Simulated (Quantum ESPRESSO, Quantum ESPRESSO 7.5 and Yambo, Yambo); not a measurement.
**HfS2 (P-3m1): G0W0 on several meshes in Yambo**

Aim: the GW shift of HfS2 (P-3m1) against the k mesh.

Main program and level: Quantum ESPRESSO 7.5 and Yambo 5.3.0; PBE and many-body steps on it, plane waves.

## (1) Set-up

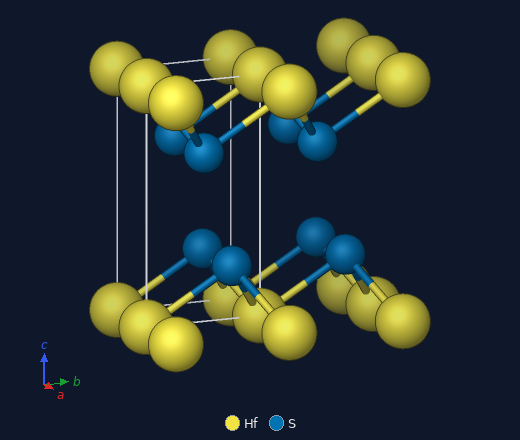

The cell as given, slightly off an axis (hafnium yellow, sulfur blue). 2×2×1 cells are drawn. Bonds to atoms that aren't drawn are left out. Some periodic images of atoms are drawn too.

Geometry: measured lattice (from a paper); atoms relaxed with PBE; the structure entry is the Materials Project's. The runs that relaxed it are not among those shown. Spin-orbit coupling is left out unless a step names it.

## (2) Empty states on the mesh, 6×6×4 mesh, 291 bands

This step: Quantum ESPRESSO 7.5; DFT, PBE, plane waves, norm-conserving pseudopotentials.

The sums over transitions need many empty states on a uniform mesh; this step solves for them.

File pw.in:

```
&control
  calculation = 'nscf'
  prefix = 'x'
  outdir = 'o'
  pseudo_dir = 'pseudo'
/
&system
  ibrav = 0
  nat = 3
  ntyp = 2
  ecutwfc = 50.0
  nbnd = 291
  force_symmorphic = .true.
/
&electrons
  conv_thr = 1e-9
  electron_maxstep = 80
  diago_full_acc = .true.
  diago_thr_init = 5e-6
/
ATOMIC_SPECIES
  Hf 178.49 Hf.upf
  S 32.06 S.upf
CELL_PARAMETERS angstrom
  3.6349998021 0.0000000459 0.0000000000
  -1.8174999408 3.1480021484 0.0000000000
  0.0000000000 0.0000000000 5.8500000000
ATOMIC_POSITIONS crystal
  Hf 0.0000000000 0.0000000000 0.0000000000
  S 0.6666666667 0.3333333333 0.7533873486
  S 0.3333333333 0.6666666667 0.2466126514
K_POINTS automatic
  6 6 4 0 0 0
```

Started as:

```
$ OMP_NUM_THREADS=1 mpirun -n 4 pw.x -nk 4 -in pw.in > pw.out
```

Output:

```text
Program PWSCF v.7.5 starts

     This program is part of the open-source Quantum ESPRESSO suite
     for quantum simulation of materials; please cite
         "P. Giannozzi et al., J. Phys.:Condens. Matter 21 395502 (2009);
         "P. Giannozzi et al., J. Phys.:Condens. Matter 29 465901 (2017);
         "P. Giannozzi et al., J. Chem. Phys. 152 154105 (2020);
     in publications or presentations arising from this work. More details at

     Atomic positions and unit cell read from directory:
     o/x.save/

     Message from routine setup:
[...]
k = 0.0000 0.0000-0.3107 (  2688 PWs)   bands (ev):

[...]
54.3850  54.3850  55.1506  55.3319  55.6667  55.6667  56.7586  57.5501
     [... 25 further rows ...]
   140.8280 142.0896 142.6943 143.1139 143.1139 144.3970 144.3970 144.9966
   145.4920 145.6118 145.6118

          k =-0.0000 0.1925 0.0000 (  2707 PWs)   bands (ev):

     [... further k-points ...]

     highest occupied, lowest unoccupied level (ev):     7.3612    8.3855

     XML data file, pseudopotentials, collected wavefunctions

=------------------------------------------------------------------------------=
   JOB DONE.
=------------------------------------------------------------------------------=
```

Elapsed: 88 s, on 4 MPI ranks of Intel Xeon Platinum 8259CL at 2.50GHz (Skylake/Cascade Lake), shared host; peak memory 0.53 GiB; 5.9 min of CPU time.

This step gave:

```yaml
gap: 1.024 eV
k_of_the_valence_top: 0, 0, 0
k_of_the_conduction_bottom: 0, -0.5, -0.5
least_direct_gap: 1.903 eV
k_points_computed: 24
lowest_point_of_the_top_converged_band_above_the_valence_top: 137.4986 eV
```

On this mesh the gap is 1.024 eV.

The density comes from a self-consistent run that is not shown.

## (3) Conversion and set-up

This step: Yambo 5.3.0; conversion and set-up on PBE, plane waves, norm-conserving pseudopotentials.

The states are converted to the many-body program's format and the q mesh is built.

Started as:

```
$ (cd o/x.save; p2y > p2y.log; mv SAVE ../..); yambo > setup.log
```

Output:

```text
 Yambo, version 5.3.0

 [02] CORE Variables Setup
 =========================

  [02.01] Unit cells
  ==================

  Cell kind             :  HCP
  Atoms in the cell     :  Hf  S
  number of Hf atoms    :  1
  number of S  atoms    :  2

  List of atomic masses
  Mass of Hf    :  178.4900
  Mass of S     :  32.06000

  List of atomic coordinates    : [cc]
  Hf1       :  0.000000  0.000000  0.000000  order 1
  S1       :  3.434577  1.982954  8.328620  order 2
  S2       : -0.504212E-7   3.96591      2.72628     order 3

[...]
Q [ 1]         [rlu]:  0.000000  0.000000  0.000000
 Q [ 2]         [rlu]:  0.000000  0.000000  0.250000
 Q [ 3]         [rlu]:  0.000000  0.000000 -0.500000
[...]
Q [ 8]         [rlu]:  0.19402E-17  0.33333      0.25000
 Q [ 9]         [rlu]:  0.19402E-17  0.33333     -0.50000
 Q [10]         [rlu]: -0.29102E-17 -0.50000       0.0000
     [... 12 further rows ...]
 Q [23]         [rlu]:  0.19402E-17  0.33333     -0.25000
 Q [24]         [rlu]: -0.166667  0.500000 -0.250000

  [03.01] X indexes
  =================

   [03.01.01] Sigma indexes
   ========================

 [06] Game Over & Game summary
```

## (4) 6×6×4

Now the one-shot GW correction: screening in the RPA, then the self-energy of the levels asked for.

This step: G0W0 on PBE, plane waves, norm-conserving pseudopotentials.

File gw2.in:

```
HF_and_locXC
gw0
dyson
ppa
em1d
rim_cut
RandQpts= 1000000
RandGvec= 1 RL
EXXRLvcs= 50 Ry
VXCRLvcs= 200 Ry
Chimod= "HARTREE"
% BndsRnXp
 1 | 125 |
%
NGsBlkXp= 10 Ry
% LongDrXp
 1 | 1 | 1 |
%
% GbndRnge
 1 | 125 |
%
DysSolver= "n"
ExtendOut
PPAPntXp= 27.21138 eV
% QPkrange
 1 | 1 | 11 | 14 |
 12 | 12 | 11 | 14 |
 8 | 8 | 11 | 14 |
%
```

Started as:

```
$ OMP_NUM_THREADS=1 mpirun -n 4 yambo -F gw2.in -J gw2 -C gw2 > gw2.log
```

Output:

```text
 Yambo, version 5.3.0

 [02] CORE Variables Setup
 =========================

  [... cell, symmetries and grids as in the set-up ...]

  [02.05] Energies & Occupations
  ==============================

  [X] === General ===
  [X] Electronic Temperature                        :  0.000000  0.000000 [eV K]
  [X] Bosonic    Temperature                        :  0.000000  0.000000 [eV K]
  [X] Finite Temperature mode                       : no
  [X] El. density                                   :  0.35852E+24 [cm-3]
  [X] Fermi Level                                   :  7.361181 [eV]

  [X] === Gaps and Widths ===
  [X] Conduction Band Min                           :  1.024320 [eV]
  [X] Valence Band Max                              :  0.000000 [eV]
  [X] Filled Bands                                  :  12
  [X] Empty Bands                                   :   13  291
  [X] Direct Gap                                    :  1.902512 [eV]
  [X] Direct Gap localized at k                     :   8
  [X] Indirect Gap                                  :  1.024320 [eV]
  [X] Indirect Gap between kpts                     :   1  12
  [X] Last valence band width                       :  1.966079 [eV]
  [X] 1st conduction band width                     :  1.693782 [eV]

 [03] Transferred momenta grid and indexing
 ==========================================

 IBZ Q-points                                      :  24
 BZ  Q-points                                      :  144

 K/Q-points units:
 rlu = crystal or reduced units; cc = cartesian coordinates; iku = interal k-units

 Q [ 1]         [rlu]:  0.000000  0.000000  0.000000
 Q [ 2]         [rlu]:  0.000000  0.000000  0.250000
 Q [ 3]         [rlu]:  0.000000  0.000000 -0.500000
 Q [ 4]         [rlu]:  0.97008E-18  0.16667       0.0000
 Q [ 5]         [rlu]:  0.97008E-18  0.16667      0.25000
 Q [ 6]         [rlu]:  0.97008E-18  0.16667     -0.50000
 Q [ 7]         [rlu]:  0.19402E-17  0.33333       0.0000
 Q [ 8]         [rlu]:  0.19402E-17  0.33333      0.25000
 Q [ 9]         [rlu]:  0.19402E-17  0.33333     -0.50000
 Q [10]         [rlu]: -0.29102E-17 -0.50000       0.0000
     [... 12 further rows ...]
 Q [23]         [rlu]:  0.19402E-17  0.33333     -0.25000
 Q [24]         [rlu]: -0.166667  0.500000 -0.250000

 [04] Coloumb potential Random Integration (RIM)
 ===============================================

  [04.01] RIM initialization
  ==========================

  * Diagonal components only detected *

  8 x (sBL volume)        :  0.030505 [a.u.]
  sBZ random points       :  1000000
  Points outside the sBZ  :   7994252
  RL volume               :  0.549095 [a.u.]
  Integrated volume       :  0.549490 [a.u.]

  [04.02] RIM integrals
  =====================

  Gamma point sphere radius             :  0.056677 [a.u.]
  Points outside the sphere             :   799596
  [Int_sBZ(q=0) 1/q^2]*(Vol_sBZ)^(-1/3) =:  7.696334
                                 should be <:  7.795600

  Summary of Coulomb integrals for non-metallic bands |Q|[au] RIM/Bare

  Q [1] 0.100000E-4 0.987267 * Q [2] 0.142091 0.997993
  Q [4] 0.176033 1.082887 * Q [5] 0.226224 1.046306
  Q [22] 0.226224 1.044877 * Q [3] 0.284181 1.005970
  Q [13] 0.304899 1.028800 * Q [6] 0.334285 1.011919
  Q [14] 0.336382 1.022188 * Q [7] 0.352067 1.021675
  Q [23] 0.379658 1.017251 * Q [8] 0.379658 1.017729
[...]
Q [18] 0.545594 1.007704 * Q [11] 0.546881 1.009394
  Q [12] 0.599707 1.006933 * Q [19] 0.609797 1.007673
  Q [20] 0.626133 1.007174 * Q [21] 0.672764 1.005630

 [WARNING] [Xp] User bands 1-125 break level degeneracy

 [05] Dipoles
 ============

  [05.01] Setup: observables and procedures
  =========================================

  [WARNING] [x,Vnl] slows the Dipoles computation. To neglect it rename the ns.kb_pp file

 [06] Dynamic Dielectric Matrix (PPA)
 ====================================

 [WR./gw2//ndb.pp]---------------------------------------------------------------
  Brillouin Zone Q/K grids (IBZ/BZ)                :   24  144   24  144
  RL vectors                                       :   3501 [WF]
  Coulomb cutoff potential                         : none
  Electronic Temperature                           :  0.000000 [K]
  Bosonic    Temperature                           :  0.000000 [K]
  PPA    diel. fun.  energies                      : Perdew, Burke & Ernzerhof(X)+Perdew, Burke & Ernzerhof(C)
  wavefunctions                                    : Perdew, Burke & Ernzerhof(X)+Perdew, Burke & Ernzerhof(C)
  Global Gauge                                     : length
  X matrix size                                    :  251
  X band range                                     :    1  125
  X e/h energy range                               : -1.000000 -1.000000 [eV]
  X Time ordering                                  : R
  X Hxc Kernel                                     : HARTREE
  X Drude frequency                                :  0.000000  0.000000
  X poles                                          :  100.0000 [o/o]
  RL vectors in the sum                            :   3501
  [r,Vnl] included                                 : yes
  Field direction                                  :  0.577350E-5  0.577350E-5  0.577350E-5
  BZ energy Double Grid                            : no
  BZ energy DbGd points                            : 0
  BZ Q point size factor                           : -1.000000
  X Optical Averaged directions                    : none

 [07] Local Exchange-Correlation + Non-Local Fock
 ================================================

 [VXC] Plane waves :  21577
 [EXS] Plane waves :  2731

 QP @ state[ 1 ] K range:  1  1
 QP @ state[ 1 ] b range:  11  14
 QP @ state[ 2 ] K range:   8   8
 QP @ state[ 2 ] b range:  11  14
 QP @ state[ 3 ] K range:  12  12
 QP @ state[ 3 ] b range:  11  14

 [xc] Functional : Perdew, Burke & Ernzerhof(X)+Perdew, Burke & Ernzerhof(C)
 [xc] LIBXC used to calculate xc functional
  PP Number of Atomic Species                      :  2
  NLCC RL compoments                               :  21577
  PP Number of Atomic Species                      :  2
  NLCC RL compoments                               :  21577

 [xc] E_xc :  -10.53219 [Ha]
      E_xc :  -21.06438 [Ry]

  Local XC kind (lXC) : Perdew, Burke & Ernzerhof(X)+Perdew, Burke & Ernzerhof(C)
  Non-Local XC kind (nlXC) : Hartree-Fock

  Corrections @ K [1] :  [eV]
 <11|nlXC|11> = -16.01664  0.13245E-17 <11|lXC|11> = -13.66741  0.000000
 <12|nlXC|12> = -15.85230 -0.87945E-17 <12|lXC|12> = -13.45462  0.000000
 <13|nlXC|13> = -7.973094 -0.48506E-18 <13|lXC|13> = -13.37318  0.000000
 <14|nlXC|14> = -7.973331  0.28443E-17 <14|lXC|14> = -13.37318  0.000000

  Corrections @ K [8] :  [eV]
 <11|nlXC|11> = -15.97020 -0.35864E-17 <11|lXC|11> = -13.28209  0.18882E-15
 <12|nlXC|12> = -15.91569  0.22877E-16 <12|lXC|12> = -13.28488  0.000000
[...]
Corrections @ K [12] :  [eV]
[...]
<12|nlXC|12> = -16.01541  0.32094E-17 <12|lXC|12> = -13.18379  0.000000
 <13|nlXC|13> = -7.829674  0.37779E-17 <13|lXC|13> = -12.33175  0.000000
 <14|nlXC|14> = -7.985028 -0.16061E-18 <14|lXC|14> = -14.61668  0.000000

 [08] Dyson equation: Newton solver
 ==================================

  [08.01] G0W0 (W PPA)
  ====================

  [  GW  ] Bands range     :    1  125
  [GW/PPA] G damping       :  0.100000 [eV]

  QP @ state[ 1 ] K range:  1  1
  QP @ state[ 1 ] b range:  11  14
  QP @ state[ 2 ] K range:   8   8
  QP @ state[ 2 ] b range:  11  14
  QP @ state[ 3 ] K range:  12  12
  QP @ state[ 3 ] b range:  11  14

   Sc/G bands                                       :    1  125
   Sc/G damping                                     :  0.100000 ev
   Sc bands terminator                              : no
   Sx RL components                                 :  2731

   QP @ state[ 1 ] K range                          :  1  1
   QP @ state[ 1 ] b range                          :  11  14
   QP @ state[ 2 ] K range                          :   8   8
   QP @ state[ 2 ] b range                          :  11  14
   QP @ state[ 3 ] K range                          :  12  12
   QP @ state[ 3 ] b range                          :  11  14
   GF energies kind                                 : Perdew, Burke & Ernzerhof(X)+Perdew, Burke & Ernzerhof(C)
   GF WF`s kind                                     : Perdew, Burke & Ernzerhof(X)+Perdew, Burke & Ernzerhof(C)
   Xs energies kind                                 : Perdew, Burke & Ernzerhof(X)+Perdew, Burke & Ernzerhof(C)
   Xs WF`s kind                                     : Perdew, Burke & Ernzerhof(X)+Perdew, Burke & Ernzerhof(C)

 [11] Game Over & Game summary
```

This step gave:

| Item | Value |
| --- | --- |
| G0W0 gap on the points computed | 2.135 eV |
| starting gap on the mesh | 1.024 eV |
| k of the valence top | 0, 0, 0 |
| k of the conduction bottom | 0, -0.5, -0.5 |
| least direct G0W0 gap on the computed points | 3.061 eV |
| Z at the valence top | 0.7800 |
| Z at the conduction bottom | 0.8000 |

The gap on the mesh goes from 1.02 eV to 2.14 eV, a correction of +1.11 eV.

## (5) Empty states on the mesh, 3×3×2 mesh, 125 bands

This step: Quantum ESPRESSO 7.5; DFT, PBE, plane waves, norm-conserving pseudopotentials.

Edit pw.in of step 2 so:

```diff
@@ -11,3 +11,3 @@
   ecutwfc = 50.0
-  nbnd = 291
+  nbnd = 125
   force_symmorphic = .true.
@@ -32,2 +32,2 @@
 K_POINTS automatic
-  6 6 4 0 0 0
+  3 3 2 0 0 0
```

Started as:

```
$ OMP_NUM_THREADS=1 mpirun -n 4 pw.x -nk 4 -in pw.in > pw.out
```

Output:

```text
[banner, memory and clock lines left out]
Program PWSCF v.7.5 starts

     Atomic positions and unit cell read from directory:
     o/x.save/

     Message from routine setup:
     using ibrav=0 with symmetry is DISCOURAGED, use correct ibrav instead

     G-vector sticks info

     bravais-lattice index     =            0
     lattice parameter (alat)  =       6.8692  a.u.
     unit-cell volume          =     451.7435 (a.u.)^3
     number of atoms/cell      =            3
     number of atomic types    =            2
     number of electrons       =        24.00
[...]
[... 4 further rows ...]
[...]
77.6988  79.6021  79.6021  80.3911  80.3911

          k =-0.0000 0.3849 0.0000 (  2690 PWs)   bands (ev):

[...]
53.2281  53.3899  53.7977  55.3705  55.3730  55.4542  56.9079  57.9098
     [... 4 further rows ...]
    75.1527  75.4030  75.9581  76.2646  76.4118  76.8348  77.5385  77.5403
    78.2330  78.4074  78.7810  79.0350  79.8203

          k =-0.0000 0.3849-0.3107 (  2680 PWs)   bands (ev):

     [... further k-points ...]

     highest occupied, lowest unoccupied level (ev):     7.3612    8.6023

     XML data file, pseudopotentials, collected wavefunctions
```

Run time: 8.3 s. Hardware: 4 MPI ranks; peak memory 0.34 GiB; 32 s of CPU time.

This step gave:

```
gap                                                           : 1.241 eV
k of the valence top                                          : 0, 0, 0
k of the conduction bottom                                    : 0, 0.3333, -0.5
least direct gap                                              : 1.922 eV
k points computed                                             : 6
lowest point of the top converged band, above the valence top : 72.2122 eV
```

On this mesh the gap is 1.241 eV.

(Continued in part 2 of 2.)

[Paths, hosts, dates, memory and timing lines, banners, echoed tables and standing remarks are left out of the program output.]

[Logs are printed without paths, hosts, clocks, repeated set-up lines and the standing remarks that a program may print on its own settings, such as how far it seeks lower states.]

[Runs of the session that timed out or met a known fault of the program may be left out.]

[Hosts, paths, dates, database ids (printed as entryN), source tags and the programs' standing remarks are cut or masked in the printed files.]
